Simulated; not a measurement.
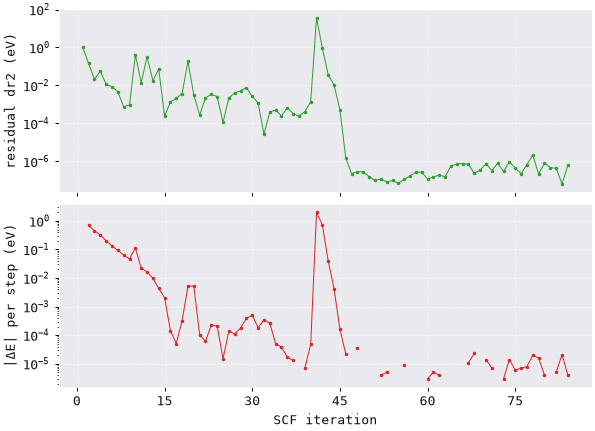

The plot shows the SCF iterations of a calculation: density residual dr2, step-to-step change of the Harris–Foulkes energy. Energy differences below 3 × 10⁻⁶ eV aren't drawn.

- system: Co (P6_3/mmc, 6 atoms in the cell)
- method: DFT, PBE, PAW, plane waves, scalar-relativistic; cutoff 420 eV, 4×4×3 k-mesh, Gaussian smearing of 0.1 eV, non-collinear spins
Setting under test: flat spiral with wave vector (0 1 1) of the cell.

Q: Did the calculation converge?

A: It was still iterating, at step 84, when the time limit ended it. The residual wanders between about 7 × 10⁻⁸ and 2.1 × 10⁻⁶ over the last 15 steps, with no lasting fall. After iteration 39 the program gave up density mixing and went on by direct minimisation of the free energy. The program keeps the magnetisation out of the quasi-Newton mixer until iteration 8 and then restarts the mixer with it. From the first spectrum the program read the system as a metal and chose the Kerker preconditioner.

Q: Read the residual at the first and at the last step drawn.

A: It starts near 1 and ends near 6 × 10⁻⁷ eV.

Timing: the run behind this (6 atoms in its input) was stopped at its time limit after 15 min of wall time on 4 threads of Intel Xeon 6975P-C (Granite Rapids), with a peak memory of 1.8 GiB. The host was shared, and the program was a development build.
